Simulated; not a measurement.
# Au (Fm-3m): electron–phonon coupling and resistivity, part 2 of 3

Aim: how strongly do electrons couple to phonons in Au (Fm-3m), and what resistivity does that give?

DFT PBE, scalar-relativistic, plane waves, PAW.

So far. Step 2 (Rough relaxation): The largest force is now zero by symmetry and the largest stress component 0.092 GPa. Step 3 (Relaxing cell and atoms): The largest force is now zero by symmetry and the largest stress component 0.012 GPa, small enough for phonons. The relaxed cell has a = 4.159 Å (conventional setting).

## Step 4: Phonons: q 2×2×2, k 6×6×6

Before any scattering is computed, the phonons show whether the structure is a minimum.

Contents of input.yaml:

```yaml
crystal:
  lattice:
    - [0.0, 2.0796649767, 2.0796649767]
    - [2.0796649767, 0.0, 2.0796649767]
    - [2.0796649767, 2.0796649767, 0.0]
  atoms:
    - { symbol: Au, position: [0.0, 0.0, 0.0] }
kpoints:
  mp_grid: { grid: [6, 6, 6] }
hamiltonian:
  xc: pbe
scf:
  occupations: { method: methfessel_paxton, width: 0.2 }
output:
  eigenvalues: true
phonons:
  method: dfpt
  qmesh: [2, 2, 2]
  temperatures: { t_max: 1000, t_step: 50 }
  qpath:
    path:
      - [[0.0, 0.0, 0.0], [0.5, 0.0, 0.5], [0.625, 0.25, 0.625]]
      - [[0.375, 0.375, 0.75], [0.0, 0.0, 0.0], [0.5, 0.5, 0.5], [0.5, 0.25, 0.75], [0.5, 0.0, 0.5]]
    npoints: 10
```

Launch:

```sh
dft run input.yaml --threads 4 --pin off --max-ram 10240MiB --backend cpu --events-out ev --progress --plain --runs-dir out
```

Numbers of over 12 decimals in the logs are rounded to 6 here.

Log:

```text
[...]
Crystal: 1 atoms, lattice volume = 17.989 Å³
Basis set: ecut = 420 eV, 339 PW (Γ), exchange–correlation on 40×40×40 points (8 copies of the dense FFT grid, shifted against one another)
Bands: 14, of which v1, the nominal top of the filled ones, is band 10 counted from 1 (9 counted from 0)
Symmetry: 48 space group operations
k-points: 16 of 216
[...]
SCF iter   1: F=—  HF=-13149.262554 eV  |F-HF|=—  |Δ(HF+E_count)|=         —  Δρ=1.54e-3  dr2=5.98e-5  ethr=1.77e-3  ⟨swp⟩=4.1  Hψ=1054  notcnv=0
[...]
SCF iter   7: F=-13149.263024 eV  HF=-13149.263024 eV  |F-HF|=3.64e-12  |Δ(HF+E_count)|=  1.64e-11  S|Δr|=    0.00e0  Δρ=5.50e-8  dr2=1.07e-13  ethr=1.00e-12  ⟨swp⟩=5.9  Hψ=858  notcnv=0
SCF 1 converged in 7 iterations: F = -13149.263024 eV  dr2 = 1.07e-13
[...]
NSCF: frozen V_eff on 16 k-points
[...]
DFPT response loops at q = (0, 0, 0) (fractional): preconditioner auto → Kerker (q_TF=auto, 2.753 Å⁻¹) (partly filled bands, converged f_vac=0.000); β = 1.00, the filter's whole step (`scf.mixing.beta` (0.50) is not read by the response loops under this deck's `scf.mixing.preconditioner`; to damp them name `kerker` or `kerker_dos`, under which they read `scf.mixing.beta`, and type it under 1.00, their step now; both keys bind the ground state too); Broyden in place of MSR1
[...]
SCF converged after 7 iterations
Stability not checked: this state was not tested for a lower state beside it, because cold or Methfessel-Paxton smearing, or corrected tetrahedra, fill the levels in a way that the test cannot read (fill_not_monotonic; see scf.lower_state_search)
Free energy (F): -13149.263024 eV
[...]
Internal energy: -13149.259731 eV  (E = F + TS)
E sigma→0 (E₀):  -13149.262201 eV
Entropy (-TS):   -0.003293 eV (-3.293 meV/atom)
Fermi energy:    19.072474 eV
[...]
--- Band table (eV; the first three rows and the last of 16) ---
  k-point 0: bands = [... 6 lower, 14.7767, 14.7767, 16.1591, 16.1591, 33.7192, 37.4110, 37.4110, 37.4110]
  k-point 1: bands = [... 6 lower, 15.0021, 15.0021, 16.1149, 16.1149, 33.0608, 34.7298, 38.2529, 38.2529]
  k-point 2: bands = [... 6 lower, 14.9183, 15.5005, 16.7218, 16.7218, 26.7488, 33.9907, 37.4399, 37.4399]
  k-point 15: bands = [... 6 lower, 15.4582, 16.4184, 17.5496, 23.2819, 23.8313, 27.1760, 28.4109, 39.5689]
--- Phonons (Γ-DFPT): 1 representative perturbation + reference (Σ response iterations 3) ---
  ASR residual: 1.264e-5 → 0.000e0 eV/Å²; symmetrization residual: 3.335e-12 eV/Å²
  ASR residual per site (eV/Å²): 1.26e-5
  Γ frequencies (cm⁻¹): 0.00 0.00 0.00
--- Phonons (arbitrary-q DFPT): 3 irreducible q on the 2×2×2 mesh ---
  q = [0.0000, 0.0000, 0.0000] (star 1, of the zone-centre solve; hermiticity 3.79e-8, symmetrization 2.64e-7): -0.00 0.00 0.00
  q = [0.0000, 0.0000, -0.5000] (star 4, 1 solved perturbation on 68 of 216 k-point pairs; hermiticity 8.04e-9, symmetrization 4.02e-9): 54.66 54.66 140.28
  q = [0.0000, -0.5000, -0.5000] (star 3, 2 solved perturbations in 76 linear systems a pass and spin channel, the states on 46 of 216 k-point pairs; hermiticity 7.52e-8, symmetrization 1.11e-7): 72.17 72.17 134.78
  sum rule: each row above includes the acoustic sum rule's correction from the zone centre's row sums; it moved no ω² by more than (0.13 cm⁻¹)²
  mesh force constants: q→R imaginary residual 0.00e0; ASR residual 1.264e-5 → 0.000e0 eV/Å²; symmetrization residual 5.329e-15 eV/Å²
  interpolated dispersion: 62 rows × 3 modes
  density of states and harmonic sums: on the 26×26×26 q-mesh, interpolated from the force constants of a 2×2×2 supercell (no non-analytic term)
  largest difference from the sums on the solved wave vectors: F 7.91e-2 eV, S 1.11e-4 and C_V 3.23e-5 eV/K
  zero-point energy: 0.015516 eV/cell   skipped modes (ω ≤ 0): 3   left out of the sums: 5.69e-5 of the cell's modes: C_V's classical limit lies that fraction below 3 k_B per atom; for a crystal, a wire or a layer, F and S can be off by more, and a phonons.interpolated_qmesh denser along its periods is the remedy for the sampling
```

Wall time 1.4 s (4 threads of Arm Neoverse V2, shared host); peak memory 0.35 GiB.

The column dr2 measures how far the density is from self-consistency, as an energy; F and HF (Harris–Foulkes) agree once it is small.

This step gave:

```yaml
zero_point_energy: 0.01552 eV/cell
share_of_imaginary_modes_in_the_plain_interpolation_between_solved_wavevectors: 0
highest_frequency_solved_or_plainly_interpolated: 140.3 cm⁻¹
debye_temperature_second_moment: 165 K
```

Solved on the 2×2×2 mesh alone; all other wavevectors are interpolated. The phonon branches at the labelled points (cm⁻¹):

```
    point  branch 1  branch 2  branch 3
        Γ         0         0         0
        X        72        72       135
        U        66       100       122
jump to K        66       100       122
        Γ         0         0         0
        L        55        55       140
        W        75       110       110
        X        72        72       135
```

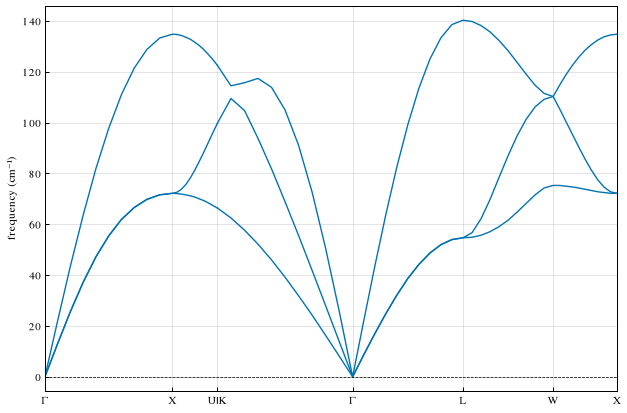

Phonon branches along the path.

Lowest modes at the softest wavevector of the mesh. Modes at q = (0.000, 0.000, 0.500):

```
mode  frequency (cm⁻¹)
   1              54.7
   2              54.7
   3             140.3
```

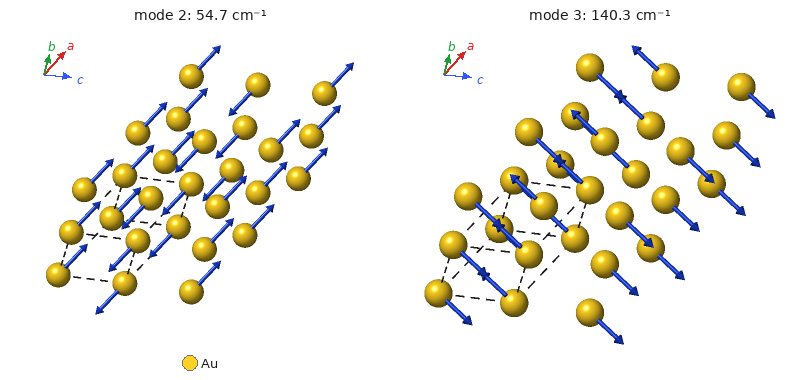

Displacement patterns of modes 2 and 3 at q = (0.000, 0.000, 0.500); arrows are exaggerated. 2×2×2 cells are drawn. The axes are those of the cell as run, not the conventional ones. Some periodic images of atoms are drawn too.

Among the solved wavevectors the lowest mode, translations apart, is 54.7 cm⁻¹, so these are real on this k mesh.

## Step 5: Coupling and resistivity: q 2×2×2, k 6×6×6, scattering 12×12×12

The cheapest meshes give a first estimate and the cost of a run.

input.yaml: that of step 4 with these lines changed.

```diff
@@ -24 +24,6 @@
     npoints: 10
+  electrical_resistivity:
+    mesh: [12, 12, 12]
+    temperatures: [20.0, 50.0, 80.0, 100.0, 150.0, 200.0, 273.0, 300.0, 400.0, 500.0, 600.0, 800.0]
+  superconductivity: { mesh: [12, 12, 12], eliashberg_equations: false }
+  electron_occupations: "off"
```

Log:

```text
[...]
Crystal: 1 atoms, lattice volume = 17.989 Å³
Basis set: ecut = 420 eV, 339 PW (Γ), exchange–correlation on 40×40×40 points (8 copies of the dense FFT grid, shifted against one another)
Bands: 14, of which v1, the nominal top of the filled ones, is band 10 counted from 1 (9 counted from 0)
Symmetry: 48 space group operations
k-points: 16 of 216
[...]
SCF iter   1: F=—  HF=-13149.262554 eV  |F-HF|=—  |Δ(HF+E_count)|=         —  Δρ=1.54e-3  dr2=5.98e-5  ethr=1.77e-3  ⟨swp⟩=4.1  Hψ=1054  notcnv=0
[...]
SCF iter   7: F=-13149.263024 eV  HF=-13149.263024 eV  |F-HF|=3.64e-12  |Δ(HF+E_count)|=  1.64e-11  S|Δr|=    0.00e0  Δρ=5.50e-8  dr2=1.07e-13  ethr=1.00e-12  ⟨swp⟩=5.9  Hψ=858  notcnv=0
SCF 1 converged in 7 iterations: F = -13149.263024 eV  dr2 = 1.07e-13
[...]
SCF iter   1: F=—  HF=-13149.262554 eV  |F-HF|=—  |Δ(HF+E_count)|=         —  Δρ=1.54e-3  dr2=5.98e-5  ethr=1.77e-3  ⟨swp⟩=4.1  Hψ=1054  notcnv=0
[...]
SCF iter   7: F=-13149.263024 eV  HF=-13149.263024 eV  |F-HF|=3.64e-12  |Δ(HF+E_count)|=  1.64e-11  S|Δr|=    0.00e0  Δρ=5.58e-8  dr2=1.16e-13  ethr=1.00e-12  ⟨swp⟩=2.0  Hψ=442  notcnv=0
SCF 2 converged in 7 iterations: F = -13149.263024 eV  dr2 = 1.16e-13
[...]
SCF converged after 7 iterations
[...]
Free energy (F): -13149.263024 eV
[...]
Internal energy: -13149.259731 eV  (E = F + TS)
E sigma→0 (E₀):  -13149.262201 eV
Entropy (-TS):   -0.003293 eV (-3.293 meV/atom)
Fermi energy:    19.072474 eV
[...]
--- Band table (eV; the first three rows and the last of 16) ---
  k-point 0: bands = [... 6 lower, 14.7767, 14.7767, 16.1591, 16.1591, 33.7192, 37.4110, 37.4110, 37.4110]
  k-point 1: bands = [... 6 lower, 15.0021, 15.0021, 16.1149, 16.1149, 33.0608, 34.7298, 38.2529, 38.2529]
  k-point 2: bands = [... 6 lower, 14.9183, 15.5005, 16.7218, 16.7218, 26.7488, 33.9907, 37.4399, 37.4399]
  k-point 15: bands = [... 6 lower, 15.4582, 16.4184, 17.5496, 23.2819, 23.8313, 27.1760, 28.4109, 39.5689]
[...]
ASR residual: 3.407e-5 → 0.000e0 eV/Å²; symmetrization residual: 3.335e-12 eV/Å²
  ASR residual per site (eV/Å²): 3.41e-5
  Γ frequencies (cm⁻¹): 0.00 0.00 0.00
--- Phonons (arbitrary-q DFPT): 3 irreducible q on the 2×2×2 mesh ---
[...]
interpolated dispersion: 62 rows × 3 modes
[...]
--- Electrical resistivity: potentials and phonons of a 2×2×2 supercell ---
  scattering by harmonic phonons alone, with no dipole-dipole term; scattering by other electrons, impurities, surfaces and spin disorder is left out, and so is spin–orbit coupling
  the resistivity is that of a variational response, whose dependence on the energy is improved iteratively
  at the Fermi level of each mesh (of a tensor a third of its trace):
           mesh   spin    states/(eV spin)  plasma energy (eV)         λ      λ_tr    ħω_log (meV)
       12×12×12                     0.1466              8.7099    0.1684    0.1765           9.100
          6×6×6                     0.1571              8.9588    0.1709    0.1803           8.967
          3×3×3                     0.1223              5.2558    0.3376    0.4123           7.743
  resistivity on the deck's mesh, µΩ·cm:
     T (K)       trace/3  mesh converged            xx            yy            zz    lowest order   relaxation time
     20.00     1.9453e-2              no     1.9453e-2     1.9453e-2     1.9453e-2       3.5164e-2         2.1578e-2
     50.00     2.7870e-1              no     2.7870e-1     2.7870e-1     2.7870e-1       3.1921e-1         2.6548e-1
     80.00     5.9137e-1              no     5.9137e-1     5.9137e-1     5.9137e-1       6.3758e-1         5.7190e-1
    100.00     7.9022e-1              no     7.9022e-1     7.9022e-1     7.9022e-1       8.4290e-1         7.6850e-1
    150.00      1.2655e0              no      1.2655e0      1.2655e0      1.2656e0        1.3393e0          1.2379e0
    200.00      1.7260e0              no      1.7260e0      1.7260e0      1.7260e0        1.8232e0          1.6918e0
    273.00      2.3879e0              no      2.3879e0      2.3879e0      2.3879e0        2.5206e0          2.3433e0
    300.00      2.6312e0              no      2.6312e0      2.6312e0      2.6312e0        2.7771e0          2.5826e0
    400.00      3.5291e0              no      3.5291e0      3.5291e0      3.5291e0        3.7245e0          3.4655e0
    500.00      4.4248e0              no      4.4248e0      4.4248e0      4.4248e0        4.6706e0          4.3459e0
    600.00      5.3202e0              no      5.3202e0      5.3202e0      5.3203e0        5.6175e0          5.2258e0
    800.00      7.1133e0              no      7.1133e0      7.1133e0      7.1133e0        7.5176e0          6.9866e0
  mean free path at 20 K (of a tensor a third of its trace): 5683 nm by what each carries, 4473 by the Fermi surface alone
  Hall coefficient in a weak field at 20 K (a third of the trace): -9.339e-11 m³/C (as a tensor it moves by 18.1 % between the two finest meshes); by each state's relaxation time: -9.533e-11 m³/C; by a constant relaxation time: -8.772e-11 m³/C
[...]
the resistivity times a path that all electrons share, by the Fermi surface of the deck's mesh alone (a third of the trace): 8.701e-16 Ω·m²
  not converged in the mesh (λ; λ_tr; the resistivity at 20 K by 3.29 %; the resistivity at 50 K by 2.15 %; the resistivity at 80 K by 3.05 %; the resistivity at 100 K by 3.24 %; the resistivity at 150 K by 3.42 %; the resistivity at 200 K by 3.48 %; the resistivity at 273 K by 3.51 %; the resistivity at 300 K by 3.52 %; the resistivity at 400 K by 3.55 %; the resistivity at 500 K by 3.57 %; the resistivity at 600 K  [...]
  vibrations of 8 cells: unjudged by the run; compare a larger repeat
  the changes of the potential over all sites missed a rigid shift's by 0.00 % (the site terms' by 0.25 %)
  between the force constants' wavevectors the phonons are obtained by Fourier interpolation alone: phonons.electron_occupations is off
--- Superconductivity: potentials and phonons of a 2×2×2 supercell ---
  pairing by harmonic phonons, in the closed forms alone; spin fluctuations are left out, and so is spin–orbit coupling
           mesh         λ    ħω_log (meV)  μ* declared at (meV)
       12×12×12    0.1684           9.100               10.317
          6×6×6    0.1709           8.967               10.189
          3×3×3    0.3376           7.743                8.689
  λ by the species' shares of the modes' patterns: Au 0.1684
  transition temperature on the deck's mesh (K), isotropic and anisotropic, restricted to the Fermi surface (FSR) and over the full bandwidth (FBW), and the last with the density of states resolved in a narrower window:
        μ*   McMillan   Allen–Dynes      iso. FSR      iso. FBW    aniso. FSR    aniso. FBW  narrow window
      0.08      0.000         0.000             -             -             -             -              -
      0.10      0.000         0.000             -             -             -             -              -
      0.12      0.000         0.000             -             -             -             -              -
      0.13      0.000         0.000             -             -             -             -              -
      0.14      0.000         0.000             -             -             -             -              -
      0.16          -             -             -             -             -             -              -
      0.20          -             -             -             -             -             -              -
  not judged without the Eliashberg equations: between neighbouring meshes, the two finest first, λ moves by 1.45 % and 97.63 %
  vibrations of 8 cells: unjudged by the run; compare a larger repeat
[...]
```

Run time: 6.9 s. Hardware: 4 threads; peak memory 0.42 GiB.

This step gave:

```
resistivity at 300 K                 : 2.631 μΩ cm
coupling constant λ                  : 0.1684
density of states at the Fermi level : 0.1466 states/eV a spin and cell
log mean phonon energy ħω_log        : 9.1 meV
transport coupling constant λ_tr     : 0.1765, 0.1765, 0.1765 (xx, yy, zz)
Drude plasma energy                  : 8.71, 8.71, 8.71 eV (xx, yy, zz)
resistivity times mean free path     : 8.701, 8.701, 8.701 × 10⁻¹⁶ Ω m² (xx, yy, zz)
second-moment phonon energy ħω₂      : 10.32 meV
coupling λ by branch                 : 0.0675, 0.0677, 0.0333 (branches by rank of frequency)
```

Some points of the scattering mesh along the symmetry lines, up to three branches each (those of largest λ), at most 39 rows; the frequencies are those of the scattering step, which can differ from the solved and plainly interpolated ones; single rows converge slowly. Mode couplings:

```
    q1      q2      q3  branch  ħω (meV)     λ_q  half width (meV)
0.0833       0  0.0833       1      2.68   0.104           3.43e-4
0.0833       0  0.0833       2      2.68   0.104           3.43e-4
0.0833       0  0.0833       3      4.53  0.0449           4.24e-4
0.1667       0  0.1667       1      5.04  0.0475           5.56e-4
0.1667       0  0.1667       2      5.04  0.0475           5.56e-4
0.1667       0  0.1667       3      8.67   0.025           8.66e-4
  0.25       0    0.25       1      6.87  0.0429           9.34e-4
  0.25       0    0.25       2      6.87  0.0429           9.34e-4
  0.25       0    0.25       3     12.12  0.0213           0.00144
0.3333       0  0.3333       1      8.09  0.0446           0.00134
0.3333       0  0.3333       2      8.09  0.0446           0.00134
0.3333       0  0.3333       3     14.66  0.0219           0.00217
0.4167       0  0.4167       1      8.75   0.049           0.00173
0.4167       0  0.4167       2      8.75   0.049           0.00173
0.4167       0  0.4167       3      16.2  0.0326           0.00394
   0.5       0     0.5       1      8.95  0.0526           0.00194
   0.5       0     0.5       2      8.95  0.0526           0.00194
   0.5       0     0.5       3     16.71  0.0368           0.00473
0.5833  0.1667  0.5833       1      8.62  0.0562           0.00192
0.5833  0.1667  0.5833       2     10.82   0.138           0.00746
0.5833  0.1667  0.5833       3     16.02  0.0453           0.00536
  0.25    0.25     0.5       1      6.22  0.0519           9.26e-4
  0.25    0.25     0.5       2     11.15  0.0633           0.00363
  0.25    0.25     0.5       3     14.48  0.0418           0.00404
0.0833  0.0833  0.0833       1      1.75   0.148           2.10e-4
0.0833  0.0833  0.0833       2      1.75   0.148           2.10e-4
0.0833  0.0833  0.0833       3       4.5  0.0505           4.72e-4
0.1667  0.1667  0.1667       1      3.39  0.0673           3.56e-4
0.1667  0.1667  0.1667       2      3.39  0.0673           3.56e-4
0.1667  0.1667  0.1667       3       8.7  0.0228           7.95e-4
  0.25    0.25    0.25       1      4.79    0.06           6.35e-4
  0.25    0.25    0.25       2      4.79    0.06           6.35e-4
  0.25    0.25    0.25       3      12.3  0.0251           0.00175
0.3333  0.3333  0.3333       1      5.87  0.0527           8.36e-4
0.3333  0.3333  0.3333       2      5.87  0.0527           8.36e-4
0.3333  0.3333  0.3333       3     15.06  0.0299           0.00313
0.4167  0.4167  0.4167       1      6.55  0.0445           8.79e-4
0.4167  0.4167  0.4167       2      6.55  0.0445           8.79e-4
0.4167  0.4167  0.4167       3      16.8  0.0303           0.00393
```

By its own test the run is not converged in the mesh. λ = 0.168 and 2.63 μΩ cm at 300 K.

## Step 6: Coupling and resistivity: q 3×3×3, k 9×9×9, scattering 16×16×16

The next rung changes the q mesh, which sets the reach of the force constants and couplings; the k mesh of the density and its response; the scattering mesh, which samples the Fermi surface; the phonon self-energy between the q points, now taken in.

input.yaml, the sections that differ from step 5:

```yaml
kpoints:
  mp_grid: { grid: [9, 9, 9] }
phonons:
  method: dfpt
  qmesh: [3, 3, 3]
  temperatures: { t_max: 1000, t_step: 50 }
  qpath:
    path:
      - [[0.0, 0.0, 0.0], [0.5, 0.0, 0.5], [0.625, 0.25, 0.625]]
      - [[0.375, 0.375, 0.75], [0.0, 0.0, 0.0], [0.5, 0.5, 0.5], [0.5, 0.25, 0.75], [0.5, 0.0, 0.5]]
    npoints: 10
  electrical_resistivity:
    mesh: [16, 16, 16]
    temperatures: [20.0, 50.0, 80.0, 100.0, 150.0, 200.0, 273.0, 300.0, 400.0, 500.0, 600.0, 800.0]
  superconductivity: { mesh: [16, 16, 16] }
# crystal, hamiltonian, scf, output: as in step 5
```

Log:

```text
[...]
Crystal: 1 atoms, lattice volume = 17.989 Å³
Basis set: ecut = 420 eV, 339 PW (Γ), exchange–correlation on 40×40×40 points (8 copies of the dense FFT grid, shifted against one another)
Bands: 14, of which v1, the nominal top of the filled ones, is band 10 counted from 1 (9 counted from 0)
Symmetry: 48 space group operations
k-points: 35 of 729
[...]
not converged in the mesh (λ): between neighbouring meshes, the two finest first, λ moves by 4.23 % and 13.74 % and the anisotropic transition temperature over the full bandwidth at μ* = 0.13 by nothing (neither mesh has one) and nothing (neither mesh has one); converged means that the two finest part by at most 2.00 % and 5.00 %
  vibrations of 27 cells: unjudged by the run; compare a larger repeat
[...]
[key lines of the parts left out:]
SCF converged after 8 iterations
Free energy (F): -13149.351884 eV
Fermi energy:    19.368268 eV
```

Run time: 45 s. Hardware: 4 threads; peak memory 2.2 GiB.

Numbers from this step:

| Quantity | Value |
| --- | --- |
| zero point energy | 0.01511 eV/cell |
| highest frequency, solved or plainly interpolated | 135 cm⁻¹ |
| Debye temperature (second moment) | 160 K |
| resistivity at 300 K | 2.978 μΩ cm |
| coupling constant λ | 0.199 |
| density of states at the Fermi level | 0.1467 states/eV a spin and cell |
| log mean phonon energy ħω_log | 8.16 meV |
| transport coupling constant λ_tr | 0.1985, 0.1985, 0.1985 (xx, yy, zz) |
| Drude plasma energy | 8.709, 8.709, 8.709 eV (xx, yy, zz) |
| resistivity times mean free path | 8.691, 8.691, 8.691 × 10⁻¹⁶ Ω m² (xx, yy, zz) |
| second-moment phonon energy ħω₂ | 9.673 meV |
| coupling λ by branch | 0.0743, 0.0834, 0.0414 (branches by rank of frequency) |

By its own test the run is not converged in the mesh. λ = 0.199 and 2.98 μΩ cm at 300 K, against 0.168 and 2.63 in the run with q 2×2×2, k 6×6×6, scattering 12×12×12 (+18.2 % and +13.2 %). N(E_F) moves by +0.1 % and the coupling-weighted phonon energy by -6.2 %; λ goes as N/ω², which would give +13.8 % if the matrix elements stayed.

[end of part 2 of 3]

[Logs are printed without paths, hosts, clocks, repeated set-up lines and the standing remarks that a program may print on its own settings, such as how far it seeks lower states.]

[Hosts, paths, dates, database ids (printed as entryN), source tags and the programs' standing remarks are cut or masked in the printed files.]
